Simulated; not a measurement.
# Charge state +3 of Ta_i (4-fold void) in LiTaO3 (R3c)

One charge state (+3) of a self-interstitial in LiTaO3 (R3c), run in a cell of 80 host atoms with 1 Ta put in.

Calculated with an electronic-structure code; plane-wave PAW DFT, PBEsol; relaxation and single points of a defect supercell at fixed charge in a uniform background.

### 1. The structure

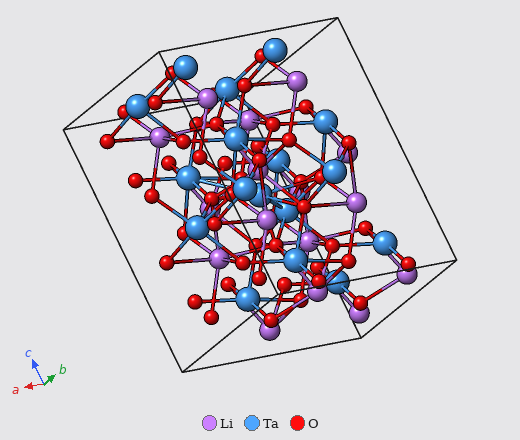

The cell as given, slightly off an axis (lithium purple, tantalum blue, oxygen red).

The cell holds 81 atoms: 16 Li, 17 Ta and 48 O. Its edges and angles: a = 10.934 Å, b = 10.934 Å, c = 10.934 Å, α = 56.1°, β = 56.1°, γ = 56.1°. It derives from LiTaO3 (space group R3c). Nearest the centre at fractional (0.372, 0.286, 0.319): Ta81 at 0.00 Å, Li2 at 1.86 Å, O10 at 1.87 Å, O5 at 1.87 Å, O48 at 1.89 Å, Ta4 at 2.14 Å, O9 at 2.39 Å, O27 at 2.45 Å. The cell carries charge +3.

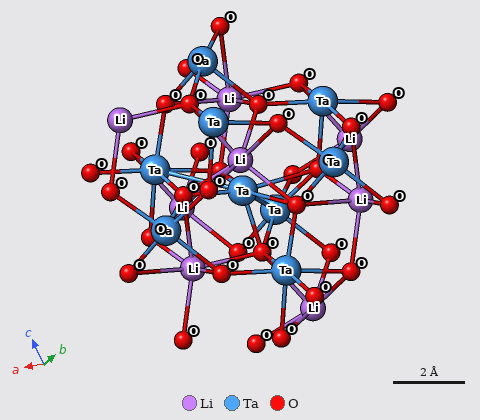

The atoms within 5 Å of the centre.

Known beforehand: the electronic dielectric constant, (5.06, 5.06, 5.17), and the static one, (42.66, 42.66, 37.55), from a response run on this crystal (DFPT, PBEsol) at that run's own cell.

The cell's shortest repeat is 10.3 Å.

### 2. Relaxing the atoms, PBEsol

Each atom starts 0.05 Å or so off its site in a random direction. Forces are taken at one point at (¼, ¼, ¼). The cell holds 3 electrons fewer than the neutral one, with a uniform background that keeps it neutral on the whole.

Input file qp3.relax/input.yaml:

```yaml
crystal:
  lattice:
    - [5.13920616, 2.96712202, 9.18299694]
    - [-5.13920616, 2.96712202, 9.18299694]
    - [0.0, -5.93424415, 9.18299691]
  atoms:
    - { symbol: Li, position: [0.14120164, 0.14120164, 0.14120164] }
    - { symbol: Li, position: [0.39120164, 0.39120164, 0.39120164] }
    - { symbol: Ta, position: [0.49959563, 0.49959563, 0.49959563] }
    - { symbol: Ta, position: [0.24959563, 0.24959563, 0.24959563] }
    - { symbol: O, position: [0.43227095, 0.30853345, 0.11249782] }
    - { symbol: O, position: [0.18227095, 0.36249782, 0.05853345] }
    - { symbol: O, position: [0.36249782, 0.05853345, 0.18227095] }
    - { symbol: O, position: [0.05853345, 0.18227095, 0.36249782] }
    - { symbol: O, position: [0.11249782, 0.43227095, 0.30853345] }
    - { symbol: O, position: [0.30853345, 0.11249782, 0.43227095] }
    - { symbol: Li, position: [0.14120164, 0.14120164, 0.64120164] }
    - { symbol: Li, position: [0.39120164, 0.39120164, 0.89120164] }
    - { symbol: Ta, position: [0.49959563, 0.49959563, 0.99959563] }
    - { symbol: Ta, position: [0.24959563, 0.24959563, 0.74959563] }
    - { symbol: O, position: [0.43227095, 0.30853345, 0.61249782] }
    - { symbol: O, position: [0.18227095, 0.36249782, 0.55853345] }
    - { symbol: O, position: [0.36249782, 0.05853345, 0.68227095] }
    - { symbol: O, position: [0.05853345, 0.18227095, 0.86249782] }
    - { symbol: O, position: [0.11249782, 0.43227095, 0.80853345] }
    - { symbol: O, position: [0.30853345, 0.11249782, 0.93227095] }
    - { symbol: Li, position: [0.14120164, 0.64120164, 0.14120164] }
    - { symbol: Li, position: [0.39120164, 0.89120164, 0.39120164] }
    - { symbol: Ta, position: [0.49959563, 0.99959563, 0.49959563] }
    - { symbol: Ta, position: [0.24959563, 0.74959563, 0.24959563] }
    - { symbol: O, position: [0.43227095, 0.80853345, 0.11249782] }
    - { symbol: O, position: [0.18227095, 0.86249782, 0.05853345] }
    - { symbol: O, position: [0.36249782, 0.55853345, 0.18227095] }
    - { symbol: O, position: [0.05853345, 0.68227095, 0.36249782] }
    - { symbol: O, position: [0.11249782, 0.93227095, 0.30853345] }
    - { symbol: O, position: [0.30853345, 0.61249782, 0.43227095] }
    - { symbol: Li, position: [0.14120164, 0.64120164, 0.64120164] }
    - { symbol: Li, position: [0.39120164, 0.89120164, 0.89120164] }
    - { symbol: Ta, position: [0.49959563, 0.99959563, 0.99959563] }
    - { symbol: Ta, position: [0.24959563, 0.74959563, 0.74959563] }
    - { symbol: O, position: [0.43227095, 0.80853345, 0.61249782] }
    - { symbol: O, position: [0.18227095, 0.86249782, 0.55853345] }
    - { symbol: O, position: [0.36249782, 0.55853345, 0.68227095] }
    - { symbol: O, position: [0.05853345, 0.68227095, 0.86249782] }
    - { symbol: O, position: [0.11249782, 0.93227095, 0.80853345] }
    - { symbol: O, position: [0.30853345, 0.61249782, 0.93227095] }
    - { symbol: Li, position: [0.64120164, 0.14120164, 0.14120164] }
    - { symbol: Li, position: [0.89120164, 0.39120164, 0.39120164] }
    - { symbol: Ta, position: [0.99959563, 0.49959563, 0.49959563] }
    - { symbol: Ta, position: [0.74959563, 0.24959563, 0.24959563] }
    - { symbol: O, position: [0.93227095, 0.30853345, 0.11249782] }
    - { symbol: O, position: [0.68227095, 0.36249782, 0.05853345] }
    - { symbol: O, position: [0.86249782, 0.05853345, 0.18227095] }
    - { symbol: O, position: [0.55853345, 0.18227095, 0.36249782] }
    - { symbol: O, position: [0.61249782, 0.43227095, 0.30853345] }
    - { symbol: O, position: [0.80853345, 0.11249782, 0.43227095] }
    - { symbol: Li, position: [0.64120164, 0.14120164, 0.64120164] }
    - { symbol: Li, position: [0.89120164, 0.39120164, 0.89120164] }
    - { symbol: Ta, position: [0.99959563, 0.49959563, 0.99959563] }
    - { symbol: Ta, position: [0.74959563, 0.24959563, 0.74959563] }
    - { symbol: O, position: [0.93227095, 0.30853345, 0.61249782] }
    - { symbol: O, position: [0.68227095, 0.36249782, 0.55853345] }
    - { symbol: O, position: [0.86249782, 0.05853345, 0.68227095] }
    - { symbol: O, position: [0.55853345, 0.18227095, 0.86249782] }
    - { symbol: O, position: [0.61249782, 0.43227095, 0.80853345] }
    - { symbol: O, position: [0.80853345, 0.11249782, 0.93227095] }
    - { symbol: Li, position: [0.64120164, 0.64120164, 0.14120164] }
    - { symbol: Li, position: [0.89120164, 0.89120164, 0.39120164] }
    - { symbol: Ta, position: [0.99959563, 0.99959563, 0.49959563] }
    - { symbol: Ta, position: [0.74959563, 0.74959563, 0.24959563] }
    - { symbol: O, position: [0.93227095, 0.80853345, 0.11249782] }
    - { symbol: O, position: [0.68227095, 0.86249782, 0.05853345] }
    - { symbol: O, position: [0.86249782, 0.55853345, 0.18227095] }
    - { symbol: O, position: [0.55853345, 0.68227095, 0.36249782] }
    - { symbol: O, position: [0.61249782, 0.93227095, 0.30853345] }
    - { symbol: O, position: [0.80853345, 0.61249782, 0.43227095] }
    - { symbol: Li, position: [0.64120164, 0.64120164, 0.64120164] }
    - { symbol: Li, position: [0.89120164, 0.89120164, 0.89120164] }
    - { symbol: Ta, position: [0.99959563, 0.99959563, 0.99959563] }
    - { symbol: Ta, position: [0.74959563, 0.74959563, 0.74959563] }
    - { symbol: O, position: [0.93227095, 0.80853345, 0.61249782] }
    - { symbol: O, position: [0.68227095, 0.86249782, 0.55853345] }
    - { symbol: O, position: [0.86249782, 0.55853345, 0.68227095] }
    - { symbol: O, position: [0.55853345, 0.68227095, 0.86249782] }
    - { symbol: O, position: [0.61249782, 0.93227095, 0.80853345] }
    - { symbol: O, position: [0.80853345, 0.61249782, 0.93227095] }
    - { symbol: Ta, position: [0.37181, 0.285581, 0.319469] }
  host:
    repeats: [2, 2, 2]
    atoms:
      - { symbol: Li, position: [0.28240328, 0.28240328, 0.28240328] }
      - { symbol: Li, position: [0.78240328, 0.78240328, 0.78240328] }
      # ... 8 more atoms of the perfect host
total_charge: 3
basis:
  ecutwfc: 420
  xc_grid: 2
hamiltonian:
  xc: pbesol
kpoints:
  mp_grid: { grid: [1, 1, 1], shift: [0.25, 0.25, 0.25] }
scf:
  occupations: { method: fixed }
  max_iter: 100
output:
  forces: true
  charged_corrections:
    epsilon: [5.06, 5.06, 5.17]
    static_epsilon: [42.66, 42.66, 37.55]
    defect_position: [0.37181, 0.285581, 0.319469]
relax:
  f_tol: 0.02
  max_steps: 80
  random_displacement: { amplitude: 0.05, seed: 8709 }
checkpoint:
  write: "../qp3.relax.run"
  compress: false
  write_wavefunctions: true
  write_every: 100000
```

Started as:

```sh
$ dft run input.yaml --threads 4 --pin off --max-ram 14131MiB --backend cpu --events-out ev --progress --plain --runs-dir out
```

Numbers of over 12 decimals in the logs are rounded to 6 here.

Output:

```text
[... repeated set-up lines and file paths are left out, and long positions are rounded to six places ...]
Engine: dft, aarch64-unknown-linux-gnu
Pseudopotentials: kind: paw
Pseudopotential: Li, paw, valence charge 3, recommended cutoff 420 eV (normal), Li.paw
Pseudopotential: Ta, paw, valence charge 13, recommended cutoff 420 eV (normal), Ta.paw
Pseudopotential: O, paw, valence charge 6, recommended cutoff 420 eV (normal), O.paw
Functional definition: PBEsol
  exchange = pbesol_x
  correlation = pbesol_c
Crystal: 81 atoms, lattice volume = 840.170 Å³
Basis set: ecut = 420 eV, 16399 PW (Γ), exchange–correlation on 150×150×150 points (8 copies of the dense FFT grid, shifted against one another)
Bands: 358, of which v1, the nominal top of the filled ones, is band 277 counted from 1 (276 counted from 0)
Symmetry: 1 space group operations
k-points: 1
Non-local potential: Li, projectors of the file, l = 0: 3, l = 1: 2, l = 2: 1
Non-local potential: Ta, projectors of the file, l = 0: 3, l = 1: 2, l = 2: 2, l = 3: 1
Non-local potential: O, projectors of the file, l = 0: 2, l = 1: 2, l = 2: 1
PAW form: soft (Blöchl's): semilocal exchange-correlation on the pseudo side does not see the compensation charge
PAW frozen core: Ta, regenerated for the run's functional, and the local potential with it (the file was generated under x = pbe(κ = 0.804, μ = 0.219515), c = pbe(β = 0.066725))
PAW frozen core: O, regenerated for the run's functional, and the local potential with it (the file was generated under x = pbe(κ = 0.804, μ = 0.219515), c = pbe(β = 0.066725))
PAW one-centre angular grid: Li, 110 points (default); XC on 64 Gauss nodes
PAW one-centre angular grid: Ta, 590 points (default); XC on 64 Gauss nodes
PAW one-centre angular grid: O, 110 points (default); XC on 64 Gauss nodes
Initial density: superposition of atomic densities (neutral atoms scaled as one to the charged cell's electrons: chi_scale 0, normalization atom), corrected by the library's trained network
Initial wavefunctions: pseudopotential atomic-orbital guess
Functional: x = pbesol(κ = 0.804, μ = 0.123457), c = pbesol(β = 0.046)
SCF iter   1: F=—  HF=-196995.733175 eV  |F-HF|=—  |Δ(HF+E_count)|=         —  Δρ=1.40e-2  dr2=2.33e0  ethr=1.77e-3  ⟨swp⟩=5.0  Hψ=1127  notcnv=0  defer=79
preconditioner: auto → Resta (q_TF=auto, 2.545 Å⁻¹)  ε∞=5.2  [insulator: Δε(μ)=1.174 eV  Ē_g=12.279 eV  n_scr=234 (ndim 8)  ℏωp=25.2 eV  f_vac=0.018  ε∞_Penn≈5.2]
SCF iter   2: F=—  HF=-196995.199618 eV  |F-HF|=—  |Δ(HF+E_count)|=   5.34e-1  Δρ=6.22e-3  dr2=3.45e-1  ethr=4.21e-4  ⟨swp⟩=3.0  Hψ=519  notcnv=0  defer=79
SCF iter   3: F=—  HF=-196995.126919 eV  |F-HF|=—  |Δ(HF+E_count)|=   7.27e-2  Δρ=3.04e-3  dr2=7.42e-2  ethr=6.23e-5  ⟨swp⟩=3.0  Hψ=434  notcnv=0  defer=79
SCF iter   4: F=—  HF=-196995.109273 eV  |F-HF|=—  |Δ(HF+E_count)|=   1.76e-2  Δρ=9.37e-4  dr2=7.58e-3  ethr=1.34e-5  ⟨swp⟩=3.0  Hψ=651  notcnv=0  defer=79
SCF iter   5: F=—  HF=-196995.108200 eV  |F-HF|=—  |Δ(HF+E_count)|=   1.07e-3  Δρ=4.30e-4  dr2=1.71e-3  ethr=1.37e-6  ⟨swp⟩=2.0  Hψ=564  notcnv=0  defer=79
SCF iter   6: F=—  HF=-196995.107995 eV  |F-HF|=—  |Δ(HF+E_count)|=   2.05e-4  Δρ=1.87e-4  dr2=2.90e-4  ethr=3.09e-7  ⟨swp⟩=2.0  Hψ=478  notcnv=0  defer=79
SCF iter   7: F=—  HF=-196995.107992 eV  |F-HF|=—  |Δ(HF+E_count)|=   3.06e-6  Δρ=5.30e-5  dr2=2.74e-5  ethr=5.23e-8  ⟨swp⟩=2.0  Hψ=470  notcnv=0  defer=79
SCF iter   8: F=-196995.107995 eV  HF=-196995.108001 eV  |F-HF|=6.08e-6  |Δ(HF+E_count)|=   8.46e-6  Δρ=3.43e-5  dr2=9.81e-6  ethr=1.81e-9  ⟨swp⟩=4.0  Hψ=1061  notcnv=0
SCF 1 converged in 8 iterations: F = -196995.107995 eV  dr2 = 9.81e-6
  greatest PAW one-centre occupation: 1.000 electrons in one spin orbital (limit 2), on the Li atom at site 1 (counted from 0), in its partial waves of l = 0
relax step   1: F+E_penalty+E_count = -196995.10799462 eV  Δ(F+E_penalty+E_count) = +0.000e0 eV  max|allowed force component| = 2.436e1 eV/Å  Δτ_max = 0.0000 Å  (8 SCF iters, dr2 threshold 1.00e-5 eV, accepted)
[... the SCF cycles and remarks between the steps are left out from here to the last step ...]
relax step   2: F+E_penalty+E_count = -197002.73134897 eV  Δ(F+E_penalty+E_count) = -7.623e0 eV  max|allowed force component| = 7.791e0 eV/Å  Δτ_max = 0.1949 Å  (7 SCF iters, dr2 threshold 1.00e-4 eV, accepted)
relax step   3: F+E_penalty+E_count = -197006.82540514 eV  Δ(F+E_penalty+E_count) = -4.094e0 eV  max|allowed force component| = 4.647e0 eV/Å  Δτ_max = 0.1949 Å  (6 SCF iters, dr2 threshold 1.00e-4 eV, accepted)
relax step   4: F+E_penalty+E_count = -197008.24164963 eV  Δ(F+E_penalty+E_count) = -1.416e0 eV  max|allowed force component| = 1.437e0 eV/Å  Δτ_max = 0.1949 Å  (6 SCF iters, dr2 threshold 1.00e-4 eV, accepted)
relax step   5: F+E_penalty+E_count = -197008.57919342 eV  Δ(F+E_penalty+E_count) = -3.375e-1 eV  max|allowed force component| = 2.897e-1 eV/Å  Δτ_max = 0.1222 Å  (6 SCF iters, dr2 threshold 1.00e-4 eV, accepted)
relax step   6: F+E_penalty+E_count = -197008.60033993 eV  Δ(F+E_penalty+E_count) = -2.115e-2 eV  max|allowed force component| = 3.264e-1 eV/Å  Δτ_max = 0.2000 Å  (8 SCF iters, dr2 threshold 5.24e-6 eV, accepted)
relax step   7: F+E_penalty+E_count = -197008.65735672 eV  Δ(F+E_penalty+E_count) = -5.702e-2 eV  max|allowed force component| = 2.161e-1 eV/Å  Δτ_max = 0.1360 Å  (7 SCF iters, dr2 threshold 6.66e-6 eV, accepted)
relax step   8: F+E_penalty+E_count = -197008.66053354 eV  Δ(F+E_penalty+E_count) = -3.177e-3 eV  max|allowed force component| = 7.634e-2 eV/Å  Δτ_max = 0.0218 Å  (5 SCF iters, dr2 threshold 2.05e-5 eV, accepted)
relax step   9: F+E_penalty+E_count = -197008.66129433 eV  Δ(F+E_penalty+E_count) = -7.608e-4 eV  max|allowed force component| = 1.097e-2 eV/Å  Δτ_max = 0.0104 Å  (6 SCF iters, dr2 threshold 7.27e-7 eV, accepted)
iter 1 solved again at ethr=2.55e-11 eV; its pass at ethr=3.10e-3 eV (dr2=1.41e-7 eV) is discarded
SCF iter   1: F=—  HF=-197008.661303 eV  |F-HF|=—  |Δ(HF+E_count)|=         —  Δρ=4.31e-6  dr2=1.42e-7  ethr=2.55e-11  ⟨swp⟩=1.0  Hψ=820  notcnv=0  defer=73
SCF iter   2: F=-197008.661294 eV  HF=-197008.661294 eV  |F-HF|=3.30e-8  |Δ(HF+E_count)|=   9.01e-6  Δρ=2.38e-6  dr2=5.43e-8  ethr=1.81e-11  ⟨swp⟩=2.0  Hψ=1052  notcnv=0
SCF 10 converged in 2 iterations: F = -197008.661294 eV  dr2 = 5.43e-8
relax step  10: F+E_penalty+E_count = -197008.66129436 eV  Δ(F+E_penalty+E_count) = -3.283e-8 eV  max|allowed force component| = 1.097e-2 eV/Å  Δτ_max = 0.0000 Å  (2 SCF iters, accepted)
NSCF: frozen V_eff on 1 k-points
the band table was solved once a step of the walk had ended and its energy, with any forces and stress, was formed, with the checks that follow a solve (1534 applications of the Hamiltonian). They found nothing against the state; [...]
SCF converged after 2 iterations
Free energy (F): -197008.661294 eV
Harris-Foulkes:  -197008.661294 eV  (|F-HF|=3.30e-8)
Internal energy: -197008.661294 eV  (E = F + TS)
E sigma→0 (E₀):  -197008.661294 eV
Fermi energy:    10.847431 eV
--- Per-component energies (eV) ---
  E_band       = -4721.880694
  E_kinetic    = 14910.483670
  E_local      = -32276.744509  (includes V_loc(G=0)·N_el)
  E_nonlocal   = 2075.403365
  E_hartree    = 11285.449027
  E_xc         = -7327.596597
  E_vxc        = -8135.806622  (∫ρ·V_xc dr)
  E_paw        = -148266.026605  (= ΣΔE_a)
  E_vpaw       = -3866.237764  (= ΣTr[D̂ρ^β])
  E_aug_tail   = 0.120906  (compensation charges beyond the density's cutoff)
  E_ewald      = -37415.076361
  E_core_change = 5.325810  (= ΣΔE_core)
  E_smearing   = -0.000000  (= −TS)
  E_closure    = 0.000000  (closes the sum)
  E_deformation_potential = 56.248716  (in the stress; not in F)
  Σ components = -197008.661294   (vs F -197008.661294, Δ=0.00e0)
--- Forces (eV/Å), atoms counted from 1 ---
  atom   1  Li     0.00004809    -0.00080146     0.00160925
  atom   2  Li    -0.00121886     0.00170124    -0.00697801
  [... 1 atom left out ...]
  atom   4  Ta    -0.00327601    -0.00593116    -0.00870016
  atom   5  O     -0.00063866     0.00884285    -0.00119190
  [... 3 atoms left out ...]
  atom   9  O     -0.00271999    -0.00438900     0.00151748
  atom  10  O      0.00520911    -0.00303406     0.00221035
  [... 5 atoms left out ...]
  atom  16  O      0.00277444     0.00211046    -0.00017520
  [... 10 atoms left out ...]
  atom  27  O      0.00108050    -0.00108321     0.00182711
  [... 13 atoms left out ...]
  atom  41  Li    -0.00090145    -0.00071947     0.00012171
  [... 6 atoms left out ...]
  atom  48  O     -0.00058216    -0.00027071    -0.00175091
  [... 32 atoms left out ...]
  atom  81  Ta    -0.00298252    -0.00106319    -0.00214295
  max |Σ_I F_I| component: 1.32e-4 eV/Å
--- Charged-cell corrections in eV (Makov–Payne, q = +3.000 e, ε = [42.660, 42.660, 37.550]) ---
  F (periodic)     = -197008.661294  (uncorrected; the corrections below are reported, never added to it)
  E_corr1          = +0.483239  (monopole, q²α_M/2ε̄L, of the cell on which ε is isotropic)
  F Makov-Payne    = -197008.178055  (F + E_corr1; no measured alignment; for a localised charge, not one spread in a band: unchecked)
  no potential alignment in this run, which stands beside a crystal: run the host's input off dft write-host-input, and read the two finished runs by dft place-levels (neither reads a slab, a wire or a sheet, whose cell leaves a vacuum)
--- Band table (eV) ---
  k-point 0: bands = ["-58.7103", "-58.7098", "-58.7088", "-58.6942", [... 350 left out ...] "18.1706", "18.2951", "18.3035", "18.4387"]
--- Relaxed structure (10 steps of the walk, 10 accepted, 0 SCFs on fresh bases) ---
  F+E_penalty+E_count = -197008.66129436 eV   max|allowed force component| = 1.097e-2 eV/Å
  atoms:
    - { symbol: Li, position: [0.129974, 0.129391, 0.129043] }
    - { symbol: Li, position: [0.414679, 0.413856, 0.413772] }
    [... 1 atom left out ...]
    - { symbol: Ta, position: [0.235819, 0.235344, 0.235001] }
    - { symbol: O, position: [0.434103, 0.307396, 0.112671] }
    [... 3 atoms left out ...]
    - { symbol: O, position: [0.113466, 0.433592, 0.307066] }
    - { symbol: O, position: [0.307978, 0.112951, 0.433186] }
    [... 5 atoms left out ...]
    - { symbol: O, position: [0.197329, 0.364205, 0.537353] }
    [... 10 atoms left out ...]
    - { symbol: O, position: [0.364730, 0.537656, 0.196456] }
    [... 13 atoms left out ...]
    - { symbol: Li, position: [0.651781, 0.135135, 0.134865] }
    [... 6 atoms left out ...]
    - { symbol: O, position: [0.538162, 0.196886, 0.363915] }
    [... 32 atoms left out ...]
    - { symbol: Ta, position: [0.327377, 0.326865, 0.326524] }
```

Run time: 2 min. Hardware: 4 threads of Arm Neoverse V2, shared host; peak memory 2 GiB; 7.6 min of CPU time.

Step by step:

```tsv
step	energy less that of the first step (eV)	largest force component (eV/Å)
1	0.0000	24.3603
2	-7.6234	7.7907
3	-11.7174	4.6468
4	-13.1337	1.4368
5	-13.4712	0.2897
6	-13.4923	0.3264
7	-13.5494	0.2161
8	-13.5525	0.0763
9	-13.5533	0.0110
10	-13.5533	0.0110
```

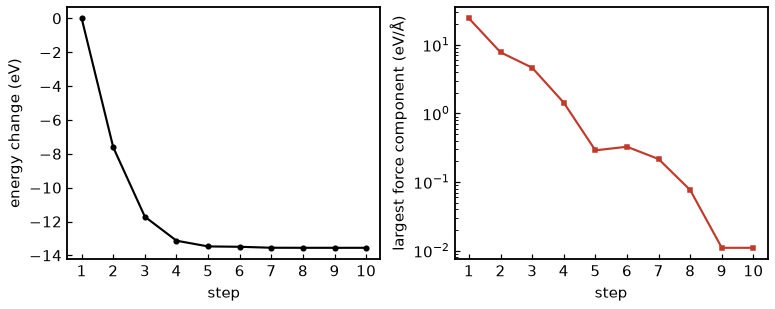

Energy and largest force along the relaxation.

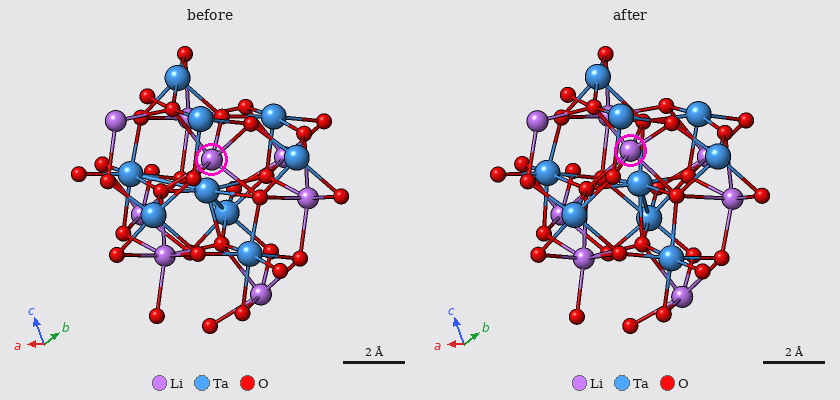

Before and after: the atoms that start within 5 Å of the centre. Li2, which moves most, is ringed if it is among them.

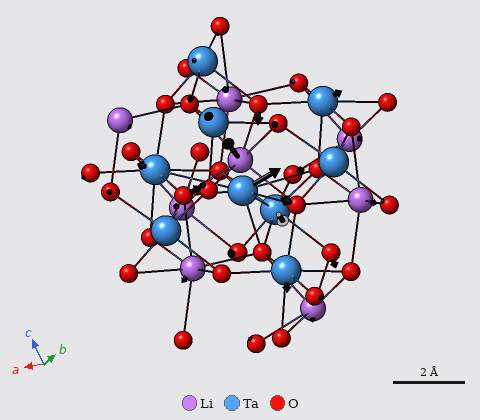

Displacements in the relaxation from the typed sites near the centre, exaggerated, the mean shift taken out; the longest in the cell stands for 0.63 Å.

The atoms that moved most (Å, from the sites as typed, ahead of the random displacement, the mean shift of all atoms taken out):

```tsv
atom	dx	dy	dz	length
Li2	0.007	0.000	0.629	0.629
Ta81	-0.438	-0.054	0.034	0.442
Ta4	0.005	0.001	-0.394	0.394
Li1	0.006	0.001	-0.326	0.326
O27	0.121	-0.142	-0.043	0.192
O16	0.071	0.173	-0.043	0.192
O48	-0.177	-0.028	-0.042	0.184
Ta3	0.005	0.001	0.150	0.150
```

The largest force component ends at 0.0110 eV/Å, within the tolerance of 0.02 eV/Å. The energy fell by 13.55 eV, counted from the randomly displaced start.

Neighbours of Ta81 at the end:

```tsv
atom	distance (Å)
O5	2.027
O10	2.027
O9	2.027
O27	2.060
O48	2.060
O16	2.061
Li2	2.402
Ta4	2.522
```

(Continued in part 2 of 2.)

[Logs are printed without paths, hosts, clocks, repeated set-up lines and the standing remarks that a program may print on its own settings, such as how far it seeks lower states.]

[Hosts, paths, dates, database ids (printed as entryN), source tags and the programs' standing remarks are cut or masked in the printed files.]

[A defect's name tells the site on which it was built; relaxed atoms can leave that site.]

[For some hosts the program warned that the k-mesh of the response run may be too coarse for force constants and the static dielectric constant; such warnings are not shown here.]
